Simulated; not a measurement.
# Mg: single points about a listed cell, part 2 of 2

How do energy, forces, pressure and gap of Mg change under random distortions, further strains and shifts, swapped elements, other functionals? Each case is one self-consistent run.

DFT PBE, scalar-relativistic, plane waves, PAW. Earlier steps stand in the parts before.

### Step 7. Variant: basis.precision f64, eigensolver.kind davidson, accuracy medium, ecutwfc left out

input.yaml reads:

```yaml
crystal:
  lattice:
    - [-0.0234524752, 2.222935568, 2.2306558086]
    - [2.1159294419, -0.0135777488, 2.2207810822]
    - [2.1231335037, 2.2202649034, -0.0207818106]
  atoms:
    - { symbol: Mg, position: [0.0, 0.0, 0.0] }
basis:
  precision: f64
kpoints:
  mp_grid: { grid: [14, 14, 14] }
hamiltonian:
  xc: pbe
scf:
  occupations: { method: gaussian, width: 0.1 }
  eigensolver: { kind: davidson }
output:
  forces: true
  eigenvalues: true
  stress: true
accuracy: medium
```

Run with:

```console
> dft run input.yaml --threads 1 --pin off --max-ram 1331MiB --backend cpu --events-out ev --progress --plain --runs-dir out
```

Standard output, shortened:

```text
Warning: RAYON_NUM_THREADS=1 ignored (pool sized by the plan → 1); use --threads N
[...]
Pseudopotentials: kind: paw
Pseudopotential: Mg, paw, valence charge 10, recommended cutoff 420 eV (normal), Mg.paw
Functional definition: PBE
[...]
Crystal: 1 atoms, lattice volume = 21.238 Å³
Basis set: ecut = 420 eV, 401 PW (Γ), exchange–correlation on 48×48×48 points (8 copies of the dense FFT grid, shifted against one another)
Bands: 9, of which v1, the nominal top of the filled ones, is band 5 counted from 1 (4 counted from 0)
Symmetry: 2 space group operations
Space group: P-1 (ITA 2), of the structure as read, at distance tolerance 2.8e-5 Å
k-points: 1376 of 2744
[...]
SCF iter   1: F=—  HF=-1923.770995 eV  |F-HF|=—  |Δ(HF+E_count)|=         —  Δρ=4.96e-4  dr2=2.50e-5  ethr=1.77e-3  ⟨swp⟩=7.6  Hψ=61498  notcnv=0
[...]
SCF iter   6: F=-1923.771038 eV  HF=-1923.771038 eV  |F-HF|=4.55e-13  |Δ(HF+E_count)|=  6.82e-13  Δρ=1.01e-8  dr2=9.34e-15  ethr=1.00e-12  ⟨swp⟩=2.0  Hψ=19367  notcnv=0
the search or the solves at the SCF's close seem to have found levels that the self-consistency loop had missed (the run counts 3). By its estimate they hold under 1e-12 electrons; where the run keeps them, the occupations were computed again with them
[...]
SCF converged after 6 iterations
Free energy (F): -1923.771038 eV
[...]
E sigma→0 (E₀):  -1923.770010 eV
Entropy (-TS):   -0.002057 eV (-2.057 meV/atom)
Fermi energy:    6.296438 eV
[...]
--- Forces (eV/Å), atoms counted from 1 ---
  atom   1  Mg     0.00000000     0.00000000     0.00000000
[...]
--- Stress (GPa, compression-positive) ---
        4.478724       0.281124       0.521623
        0.281124       3.255668       0.194606
        0.521623       0.194606       3.090362
  P = ⅓ Tr σ = 3.6083 GPa (36.083 kbar)
--- Band table (eV; the first three rows and the last of 1376) ---
  k-point 0: bands = ["-69.5690", "-36.3026", "-36.2996", "-36.2987", "-0.9607", "18.9435", "19.0284", "19.5092", "21.2618"]
[...]
```

Wall time 38 s (1 thread of an x86-64 CPU, shared host); peak memory 0.46 GiB.

| run | ending | energy change | pressure (GPa) | gap (eV) | force (eV/Å) | cycles | time |
| --- | --- | --- | --- | --- | --- | --- | --- |
| step 6 | converged | 0 | 3.6 | 0.00 | 0.00 | 6 | 26 s |
| variant | converged | 0.0 meV/atom | 3.6 | 0.00 | 0.00 | 6 | 38 s |

Energy and cycle count are those of the reference, so the change (arithmetic precision and solver) left the result and the number of cycles as they were. Cost: 38 s against 26 s.

### Step 8. Another functional, on a distorted cell: r2SCAN

The change: strain xx, yy, zz, yz, xz, xy = +1.5, +1.5, +1.5, +0.0, +0.0, +0.0 %.

input.yaml reads:

```yaml
crystal:
  lattice:
    - [0.0, 2.277560759, 2.277560759]
    - [2.277560759, 0.0, 2.277560759]
    - [2.277560759, 2.277560759, 0.0]
  atoms:
    - { symbol: Mg, position: [0.0, 0.0, 0.0] }
basis:
  ecutwfc: 500
kpoints:
  mp_grid: { grid: [16, 16, 16] }
hamiltonian:
  xc: r2scan
scf:
  occupations: { method: gaussian, width: 0.1 }
output:
  forces: true
  stress: true
  eigenvalues: true
```

Run with:

```console
> dft run input.yaml --threads 1 --pin off --max-ram 1331MiB --backend cpu --events-out ev --progress --plain --runs-dir out
```

Standard output, shortened:

```text
Warning: RAYON_NUM_THREADS=1 ignored (pool sized by the plan → 1); use --threads N
[...]
Pseudopotentials: kind: paw
Pseudopotential: Mg, paw, valence charge 10, recommended cutoff 500 eV (meta_gga), Mg.paw
Functional definition: r2SCAN
[...]
Crystal: 1 atoms, lattice volume = 23.629 Å³
Basis set: ecut = 500 eV, 609 PW (Γ), exchange–correlation on 96×96×96 points (64 copies of the dense FFT grid, shifted against one another)
Bands: 9, of which v1, the nominal top of the filled ones, is band 5 counted from 1 (4 counted from 0)
Symmetry: 48 space group operations
Space group: Fm-3m (ITA 225), of the structure as read, at distance tolerance 2.9e-5 Å
k-points: 145 of 4096
[...]
SCF iter   1: F=—  HF=-1926.379767 eV  |F-HF|=—  |Δ(HF+E_count)|=         —  Δρ=7.37e-3  dr2=4.24e-3  dr2_τ=2.57e-4  ethr=1.77e-3  ⟨swp⟩=5.5  Hψ=9408  notcnv=0
[...]
SCF iter   6: F=-1926.383583 eV  HF=-1926.383583 eV  |F-HF|=2.27e-11  |Δ(HF+E_count)|=   1.20e-9  Δρ=4.44e-7  dr2=3.74e-11  dr2_τ=1.01e-12  ethr=1.20e-11  ⟨swp⟩=1.2  Hψ=3990  notcnv=0
[...]
SCF converged after 6 iterations
Free energy (F): -1926.383583 eV
[...]
E sigma→0 (E₀):  -1926.382084 eV
Entropy (-TS):   -0.002997 eV (-2.997 meV/atom)
Fermi energy:    5.410222 eV
[...]
--- Forces (eV/Å), atoms counted from 1 ---
  atom   1  Mg     0.00000000     0.00000000    -0.00000000
[...]
--- Stress (GPa, compression-positive) ---
       -1.387105      -0.000000      -0.000000
        0.000000      -1.387105       0.000000
       -0.000000      -0.000000      -1.387105
  P = ⅓ Tr σ = -1.3871 GPa (-13.871 kbar)
--- Band table (eV; the first three rows and the last of 145) ---
  k-point 0: bands = ["-73.6121", "-38.6936", "-38.6936", "-38.6936", "-1.8346", "18.3823", "18.3823", "18.3823", "20.5476"]
[...]
```

It took 6.9 s on 1 thread of an x86-64 CPU, shared host; peak memory 0.37 GiB.

### Step 9. Changing settings: xc revpbe, occupations.method fermi_dirac, occupations.width 0.15, n_extra_bands 4, ecutwfc left out

input.yaml reads:

```yaml
crystal:
  lattice:
    - [0.0, 2.277560759, 2.277560759]
    - [2.277560759, 0.0, 2.277560759]
    - [2.277560759, 2.277560759, 0.0]
  atoms:
    - { symbol: Mg, position: [0.0, 0.0, 0.0] }
kpoints:
  mp_grid: { grid: [16, 16, 16] }
hamiltonian:
  xc: revpbe
scf:
  occupations: { method: fermi_dirac, width: 0.15 }
  n_extra_bands: 4
output:
  forces: true
  eigenvalues: true
  stress: true
```

Run with:

```console
> dft run input.yaml --threads 1 --pin off --max-ram 1331MiB --backend cpu --events-out ev --progress --plain --runs-dir out
```

Standard output, shortened:

```text
Warning: RAYON_NUM_THREADS=1 ignored (pool sized by the plan → 1); use --threads N
scf.n_extra_bands = 4 over 5 filled bands (N_el = 10.0): the run solves 9 bands
[...]
Pseudopotentials: kind: paw
Pseudopotential: Mg, paw, valence charge 10, recommended cutoff 420 eV (normal), Mg.paw
Functional definition: revPBE
[...]
Crystal: 1 atoms, lattice volume = 23.629 Å³
Basis set: ecut = 420 eV, 459 PW (Γ), exchange–correlation on 48×48×48 points (8 copies of the dense FFT grid, shifted against one another)
Bands: 9, of which v1, the nominal top of the filled ones, is band 5 counted from 1 (4 counted from 0)
Symmetry: 48 space group operations
Space group: Fm-3m (ITA 225), of the structure as read, at distance tolerance 2.9e-5 Å
k-points: 145 of 4096
[...]
SCF iter   1: F=—  HF=-1925.845637 eV  |F-HF|=—  |Δ(HF+E_count)|=         —  Δρ=2.14e-3  dr2=3.99e-4  ethr=1.77e-3  ⟨swp⟩=5.2  Hψ=8886  notcnv=0
[...]
SCF iter   6: F=-1925.845504 eV  HF=-1925.845504 eV  |F-HF|=2.27e-12  |Δ(HF+E_count)|=  3.41e-11  Δρ=9.55e-8  dr2=9.04e-13  ethr=1.00e-12  ⟨swp⟩=1.0  Hψ=3929  notcnv=0
[...]
SCF converged after 6 iterations
Free energy (F): -1925.845504 eV
[...]
E sigma→0 (E₀):  -1925.827942 eV
Entropy (-TS):   -0.035123 eV (-35.123 meV/atom)
Fermi energy:    5.485426 eV
[...]
--- Forces (eV/Å), atoms counted from 1 ---
  atom   1  Mg     0.00000000     0.00000000     0.00000000
[...]
--- Stress (GPa, compression-positive) ---
        0.249572      -0.000000      -0.000000
       -0.000000       0.249572      -0.000000
       -0.000000       0.000000       0.249572
  P = ⅓ Tr σ = 0.2496 GPa (2.496 kbar)
--- Band table (eV; the first three rows and the last of 145) ---
  k-point 0: bands = ["-70.6548", "-37.2555", "-37.2555", "-37.2555", "-1.3014", "17.6954", "17.6954", "17.6954", "19.5644"]
[...]
```

It took 3.5 s on 1 thread of an x86-64 CPU, shared host; peak memory 0.31 GiB.

| run | ending | energy change | pressure (GPa) | gap (eV) | force (eV/Å) | cycles | time |
| --- | --- | --- | --- | --- | --- | --- | --- |
| step 8 | converged | - | -1.4 | 0.00 | 0.00 | 6 | 6.9 s |
| variant | converged | not comparable | 0.2 | 0.00 | 0.00 | 6 | 3.5 s |

After a change of functional the difference of the totals has no physical meaning; the pressure goes from -1.4 to 0.2 GPa. The smearing and cutoff changed too. Cost: 3.5 s against 6.9 s.

### Step 10. A distortion that keeps the symmetry

What differs from the listed cell: strain xx, yy, zz, yz, xz, xy = +3.8, +3.8, +3.8, +0.0, +0.0, +0.0 %.

input.yaml reads:

```yaml
crystal:
  lattice:
    - [0.0, 2.3304803155, 2.3304803155]
    - [2.3304803155, 0.0, 2.3304803155]
    - [2.3304803155, 2.3304803155, 0.0]
  atoms:
    - { symbol: Mg, position: [0.0, 0.0, 0.0] }
basis:
  ecutwfc: 420
kpoints:
  mp_grid: { grid: [16, 16, 16] }
hamiltonian:
  xc: pbe
scf:
  occupations: { method: gaussian, width: 0.1 }
output:
  forces: true
  stress: true
  eigenvalues: true
  write_density: true
  write_potential: true
  elf: true
  volumetric_format: npy
```

Run with:

```console
> dft run input.yaml --threads 1 --pin off --max-ram 1331MiB --backend cpu --events-out ev --progress --plain --runs-dir out
```

Standard output, shortened:

```text
Warning: RAYON_NUM_THREADS=1 ignored (pool sized by the plan → 1); use --threads N
[...]
Pseudopotentials: kind: paw
Pseudopotential: Mg, paw, valence charge 10, recommended cutoff 420 eV (normal), Mg.paw
Functional definition: PBE
[...]
Crystal: 1 atoms, lattice volume = 25.314 Å³
Basis set: ecut = 420 eV, 531 PW (Γ), exchange–correlation on 48×48×48 points (8 copies of the dense FFT grid, shifted against one another)
Bands: 9, of which v1, the nominal top of the filled ones, is band 5 counted from 1 (4 counted from 0)
Symmetry: 48 space group operations
Space group: Fm-3m (ITA 225), of the structure as read, at distance tolerance 2.9e-5 Å
k-points: 145 of 4096
[...]
SCF iter   1: F=—  HF=-1923.769522 eV  |F-HF|=—  |Δ(HF+E_count)|=         —  Δρ=5.59e-4  dr2=5.74e-5  ethr=1.77e-3  ⟨swp⟩=5.5  Hψ=9127  notcnv=0
[...]
SCF iter   6: F=-1923.769652 eV  HF=-1923.769652 eV  |F-HF|=3.91e-11  |Δ(HF+E_count)|=   2.81e-9  Δρ=4.69e-7  dr2=2.43e-11  ethr=2.17e-11  ⟨swp⟩=4.8  Hψ=5875  notcnv=0
[...]
SCF converged after 6 iterations
Free energy (F): -1923.769652 eV
[...]
E sigma→0 (E₀):  -1923.768274 eV
Entropy (-TS):   -0.002757 eV (-2.757 meV/atom)
Fermi energy:    4.866680 eV
[...]
--- Forces (eV/Å), atoms counted from 1 ---
  atom   1  Mg     0.00000000     0.00000000     0.00000000
[...]
--- Stress (GPa, compression-positive) ---
       -2.672109      -0.000000       0.000000
        0.000000      -2.672109      -0.000000
        0.000000      -0.000000      -2.672109
  P = ⅓ Tr σ = -2.6721 GPa (-26.721 kbar)
--- Band table (eV; the first three rows and the last of 145) ---
  k-point 0: bands = ["-71.2595", "-38.0027", "-38.0027", "-38.0027", "-1.6407", "16.6197", "16.6197", "16.6197", "18.0804"]
[...]
```

It took 4.7 s on 1 thread of an x86-64 CPU, shared host; peak memory 0.31 GiB.

The maps below are laid out on this run's own conventional cell (a, b, c = 4.661, 4.661, 4.661 Å).

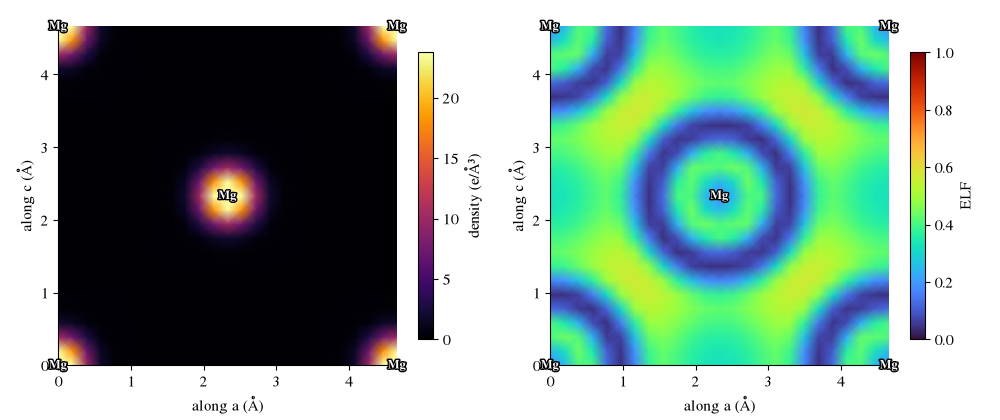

Density (left) and ELF (right) in a lattice plane of the grid's cell (edges 4.66 and 4.66 Å, at 0.000 of the third edge), which holds Mg. Only atoms in the plane are labelled; the density scale stops at 23.76 e/Å³. Both are smooth fields of the valence electrons: close to the nuclei they are not physical.

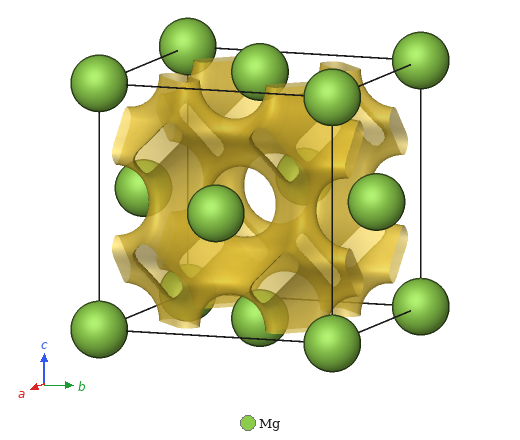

Surface of ELF = 0.51, drawn in one cell.

The highest ELF values outside the cores: 0.60 between the atoms, 2.0 Å from Mg; 0.57 on the Mg–Mg line, 1.6 Å from Mg.

### Step 11. Summary of results

What follows sums up all 2 parts.

```
step                                             case  energy (meV/atom)  pressure (GPa)  largest force (eV/Å)  gap on the mesh (eV)
   2              functional and cell changed: PBEsol                n/a            -1.1                  0.00                  0.00
   5              substitution of an element: Mg → Ba                n/a             2.4                  0.00                  0.00
   6               a random distortion, cell strained               +0.0             3.6                  0.00                  0.00
   8  another functional, on a distorted cell: r2SCAN                n/a            -1.4                  0.00                  0.00
  10             a distortion that keeps the symmetry              +1.7*            -2.7                  0.00                  0.00
```

Energies are counted from step 6, with the smearing taken to zero; a star marks another k mesh, which can shift energies by itself, so starred rows don't rank against the others. Other atoms or functionals have another zero of energy (n/a). A gap of 0.00 means none on the mesh at this level.

With one atom in the cell, moving it shifts the whole crystal, so no force arises from that. The distorted cells of the listed formula and level show no gap on the mesh.
